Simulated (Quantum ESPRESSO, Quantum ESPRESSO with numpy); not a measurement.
# Carriers in Si, part 2 of 2

Wanted: the gap, valleys, effective masses and constant-relaxation-time transport of Si.

Quantum ESPRESSO 7.5; DFT PBEsol, scalar-relativistic, plane waves, GBRV ultrasoft pseudopotentials.

So far. Step 6 (Bands along a path): The path shows an indirect gap of 0.47 eV (valence top at Γ, conduction bottom between Γ and X). The least direct gap is 2.52 eV. Step 9 (Curvature at the band edges): The refined gap is 0.466 eV, 11 meV under the value on the ground-state mesh, which misses an extremum. The valence top is threefold here, which spin–orbit coupling would split.

**10. Transport from the interpolated bands**

Boltzmann transport with one relaxation time: doping only moves the chemical potential, and τ drops out of the Seebeck and Hall coefficients.

This step: DFT PBEsol, scalar-relativistic, plane waves, GBRV ultrasoft pseudopotentials (Quantum ESPRESSO with numpy post-processing).

This step gave:

```
hole density-of-states mass at 300 K     : 0.96 m_e, all valleys
electron density-of-states mass at 300 K : 1.07 m_e, all valleys; rough where light
gap used                                 : 0.4655 eV
```

Rigid bands, constant relaxation time; rows that the mesh does not resolve are left out; x, y and z agree. Transport, by row, the first 40 of 48 rows:

```
T (K)  doping (cm^-3, + holes)  mu - E_VBM (eV)  S x (uV/K)  sigma/tau x (1/(Ω m s))  kappa_e/tau x (W/(m K s))  S² sigma/tau x (W/(m K² s))  R_H, B along z (cm³/C)  Lorenz number (1e-8 V²/K²)  conductivity mass (m_e)  minority/majority carriers  mean S with tau ~ 1/DOS (uV/K)
  300                 -1.00e21           0.7295       -46.9                  8.15e19                    5.73e14                      1.79e11                -0.00382                        2.35                    0.346                    1.30e-14                           -30.9
  300                 -3.00e20            0.599       -80.6                  2.69e19                    1.90e14                      1.74e11                 -0.0156                        2.35                    0.315                    6.80e-12                           -36.1
  300                 -1.00e20           0.5258      -135.1                  9.63e18                    6.03e13                      1.76e11                 -0.0521                        2.09                    0.293                    3.50e-10                           -93.1
  300                 -3.00e19           0.4758      -224.2                  2.96e18                    1.68e13                      1.49e11                  -0.178                        1.89                    0.286                     8.00e-9                            -184
  300                 -1.00e19           0.4419        -315                  9.90e17                    5.42e12                      9.83e10                  -0.536                        1.82                    0.285                     8.90e-8                          -274.8
  300                 -3.00e18           0.4089      -417.5                  2.98e17                    1.61e12                      5.19e10                   -1.79                         1.8                    0.284                     1.10e-6                          -377.1
  300                 -1.00e18           0.3799      -511.8                  9.92e16                    5.34e11                      2.60e10                   -5.36                        1.79                    0.284                     9.80e-6                          -471.4
  300                 -1.00e17           0.3202      -708.1                  9.94e15                    6.47e10                       4.99e9                   -53.4                        2.17                    0.284                     9.90e-4                          -667.4
  300                  1.00e17           0.1412       722.5                  9.30e15                    6.99e10                       4.86e9                      62                        2.51                    0.303                     9.90e-4                           632.5
  300                  1.00e18           0.0814       526.6                  9.30e16                    5.78e11                      2.58e10                    6.21                        2.07                    0.303                     9.80e-6                           436.4
  300                  3.00e18           0.0523       432.8                  2.80e17                    1.73e12                      5.25e10                    2.06                        2.06                    0.302                     1.10e-6                           343.2
  300                  1.00e19           0.0189       331.8                  9.44e17                    5.73e12                      1.04e11                   0.611                        2.02                    0.299                     8.70e-8                           244.7
  300                  3.00e19          -0.0153       243.8                  2.89e18                    1.68e13                      1.72e11                   0.198                        1.94                    0.292                     7.70e-9                           166.2
  300                  1.00e20          -0.0622       152.9                  9.80e18                    5.43e13                      2.29e11                  0.0555                        1.85                    0.288                    3.80e-10                           109.6
  300                  3.00e20          -0.1303          76                  2.82e19                    1.73e14                      1.63e11                   0.017                        2.04                      0.3                    9.10e-12                            60.8
  300                  1.00e21          -0.2892        33.5                  7.91e19                    5.74e14                      8.90e10                 0.00461                        2.42                    0.356                    5.80e-15                            14.5
  600                 -1.00e21           0.7203       -88.2                  8.10e19                    1.09e15                      6.30e11                -0.00382                        2.24                    0.348                     7.40e-8                             -55
  600                 -3.00e20           0.5764      -149.7                  2.60e19                    3.41e14                      5.83e11                 -0.0148                        2.18                    0.325                     4.00e-6                           -91.6
  600                 -1.00e20            0.489      -223.9                  9.05e18                    1.14e14                      4.54e11                 -0.0478                         2.1                    0.311                     6.50e-5                          -163.3
  600                 -3.00e19           0.4148      -318.7                  2.77e18                    3.59e13                      2.81e11                  -0.163                        2.16                    0.306                     9.10e-4                          -258.7
  600                 -1.00e19           0.3548        -401                  9.41e17                    1.86e13                      1.51e11                  -0.477                         3.3                    0.302                      0.0086                          -341.9
  600                 -3.00e18           0.2954      -412.1                  3.29e17                    2.53e13                      5.59e10                   -1.17                        12.8                        -                       0.084                          -359.6
  600                 -1.00e18           0.2572      -240.7                  1.99e17                    3.78e13                      1.16e10                      -1                        31.6                        -                        0.36                          -207.9
  600                 -1.00e17           0.2338       -25.2                  1.77e17                    4.20e13                       1.13e8                 0.00344                        39.6                        -                         0.9                             -16
  600                  1.00e17           0.2283        30.3                  1.77e17                    4.20e13                       1.63e8                   0.291                        39.5                        -                         0.9                            33.2
  600                  1.00e18           0.2049         245                  2.00e17                    3.76e13                      1.20e10                    1.26                        31.3                        -                        0.36                           222.2
  600                  3.00e18           0.1667       414.7                  3.31e17                    2.47e13                      5.69e10                    1.31                        12.5                        -                       0.084                           367.3
  600                  1.00e19           0.1074       402.4                  9.48e17                    1.68e13                      1.54e11                   0.526                        2.95                      0.3                      0.0086                           347.4
  600                  3.00e19           0.0476       318.9                  2.80e18                    3.04e13                      2.85e11                   0.179                        1.81                    0.302                     9.10e-4                           266.7
  600                  1.00e20          -0.0262       219.5                  9.25e18                    9.58e13                      4.46e11                  0.0526                        1.73                    0.305                     6.60e-5                           177.4
  600                  3.00e20          -0.1147         134                  2.67e19                    3.04e14                      4.80e11                  0.0167                        1.89                    0.316                     4.00e-6                           102.5
  600                  1.00e21          -0.2806        68.1                  7.84e19                    1.07e15                      3.64e11                 0.00464                        2.27                    0.359                     4.80e-8                            36.6
  900                 -1.00e21           0.7035      -123.6                  8.04e19                    1.56e15                      1.23e12                -0.00377                        2.15                     0.35                     1.90e-5                             -81
  900                 -3.00e20            0.541      -199.8                  2.53e19                    4.89e14                      1.01e12                  -0.014                        2.14                    0.334                     5.20e-4                          -138.4
  900                 -1.00e20            0.433      -276.9                  8.76e18                    2.09e14                      6.71e11                 -0.0432                        2.66                    0.324                      0.0062                          -210.8
  900                 -3.00e19           0.3361      -314.5                  3.00e18                    2.07e14                      2.97e11                  -0.113                        7.67                        -                       0.068                          -249.6
  900                 -1.00e19           0.2739      -202.5                  1.73e18                    3.01e14                      7.10e10                  -0.107                        19.3                        -                        0.33                            -151
  900                 -3.00e18           0.2436       -73.8                  1.52e18                    3.35e14                       8.29e9                 -0.0276                        24.5                        -                         0.7                           -39.4
  900                 -1.00e18           0.2345       -28.4                  1.50e18                    3.39e14                       1.21e9                 0.00479                        25.1                        -                        0.89                            -0.7
  900                 -1.00e17           0.2303        -7.5                  1.50e18                    3.39e14                     83600000                  0.0198                        25.1                        -                        0.99                              17
```

Mean of the diagonal. Table of Seebeck coefficient by p-type doping:

```csv
p-type doping (cm^-3),300 K (μV/K),600 K (μV/K),900 K (μV/K)
1.0e17,722,30.3,-2.8
1.0e18,527,245,18.1
3.0e18,433,415,63.4
1.0e19,332,402,191
3.0e19,244,319,300
1.0e20,153,220,259
3.0e20,76,134,177
1.0e21,33.5,68.1,99.8
```

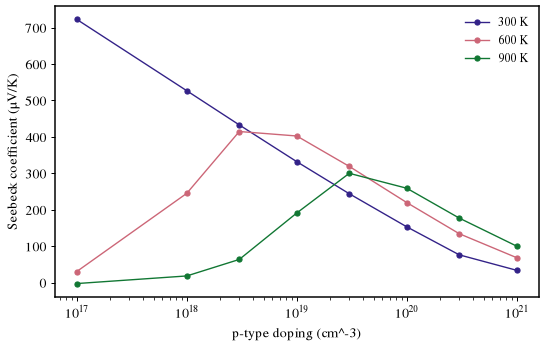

Seebeck coefficient against p-type doping.

Table of density of states by energy, zero at the valence-band maximum; read off at these points:

| energy (eV) | density of states (states/eV/cell) |
| --- | --- |
| -1.40 | 1.22 |
| -1.32 | 1.21 |
| -1.24 | 1.17 |
| -1.20 | 1.09 |
| -1.00 | 0.649 |
| -0.80 | 0.479 |
| -0.60 | 0.393 |
| -0.40 | 0.275 |
| -0.20 | 0.173 |
| 0.00 | 0.009 |
| 0.20 | 0 |
| 0.40 | 0 |
| 0.60 | 0.156 |
| 0.80 | 0.307 |
| 1.00 | 0.44 |
| 1.20 | 0.491 |
| 1.40 | 0.623 |
| 1.60 | 0.827 |
| 1.80 | 0.986 |
| 1.84 | 1.17 |
| 1.94 | 1.17 |

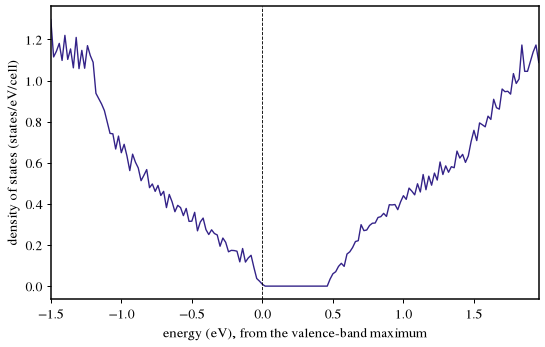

Density of states against energy.

The hot, lightly doped rows show conduction by both carriers. Its onset is set by the gap, which a semilocal level does not get right.

Settings: bands on 18×18×18 points, 1247 star functions (5 a point), sums on 108×108×108; no shift of the gap.

The thermal density-of-states mass of electrons, 1.1 mₑ, agrees with 1.1 mₑ from the curvature and the valley count.

**11. Results**

| Property | Result |
| --- | --- |
| gap | 0.466 eV, indirect |
| valence-band maximum | Γ |
| conduction-band minimum | Γ–X at 0.84 |
| electron masses (mₑ) | 0.189, 0.189, 0.941 |
| electron valleys | 6 |
| hole masses along [100], from the top branch down (mₑ) | 0.26, 0.26, 0.166 |
| hole masses along [111], from the top branch down (mₑ) | 0.656, 0.656, 0.0936 |
| Seebeck coefficient at 300 K, n-type 1e19 cm⁻³ (x, y, z) | -315, -315, -315 µV/K |
| Seebeck coefficient at 300 K, p-type 1e19 cm⁻³ (x, y, z) | 332, 332, 332 µV/K |

**Reading.** Si has an indirect gap of 0.47 eV at this level, from Γ to Γ–X at 0.84, with conductivity masses of 0.26 mₑ (from the curvature) for electrons and 0.30 mₑ (thermal average) for holes. The conduction valley is strongly anisotropic: its heaviest mass is 5.0 times its lightest. The valence top is 3-fold degenerate, so holes have several branches whose masses depend on direction. At 1e20 cm⁻³ and 300 K the power factor over τ is larger for holes, by a factor of 1.3; equal relaxation times are assumed, which favours heavy bands. At low doping and high temperature, carriers excited across this gap cut the Seebeck coefficient and raise the Lorenz number. Between 1e17 and 1e18 cm⁻³ the Seebeck coefficient of holes falls by 196 µV/K, the (k/e) ln 10 = 198 µV/K a decade of a non-degenerate gas. Semilocal functionals usually give gaps that are too small, and light masses that are too light along with them. Without spin–orbit coupling the valence top is threefold; the coupling would split off one band and change the heavy-hole masses.

Comparison with the measured values:

| quantity | measured | PBEsol GBRV ultrasoft, Quantum ESPRESSO |
| --- | --- | --- |
| band gap (least gap) (eV) | 1.12 | 0.47 (-0.65 eV) |

Measured values from pmc:6179974 (2018).

**Verdict.** The band gap is off by -0.65 eV: a clear miss. Local and semilocal functionals usually give gaps below the measured ones. An optical gap can lie under the band gap by the exciton's binding. Zero-point and thermal motion shift the measured gap.

Wall times in the study that this comes from, which may hold more runs than are used here (Quantum ESPRESSO's pw.x, PBEsol, Si, 2 atoms, cutoff 40 Ry), all on 4 MPI ranks of Arm Neoverse V1, shared host:

| run | k-mesh | dense mesh | runs | wall time |
| --- | --- | --- | --- | --- |
| SCF | 6×6×6 | – | 1 | 1.6 s |
| cell relaxation | 10×10×10 | – | 1 | 6.7 s |
| SCF | 10×10×10 | – | 1 | 2.6 s |
| states at fixed density | 18×18×18 | 18×18×18 | 1 | 8.3 s |
| bands at fixed density | – | – | 4 | 1.6 to 7.5 s each |

Each time is that of one step. Some steps read the files of earlier runs, which need not all be listed here.

[Launcher and loader lines and one remark on files are left out of these logs.]

[Logs are printed without paths, hosts, clocks, repeated set-up lines and the standing remarks that a program may print on its own settings, such as how far it seeks lower states.]

[Hosts, paths, dates, database ids (printed as entryN), source tags and the programs' standing remarks are cut or masked in the printed files.]
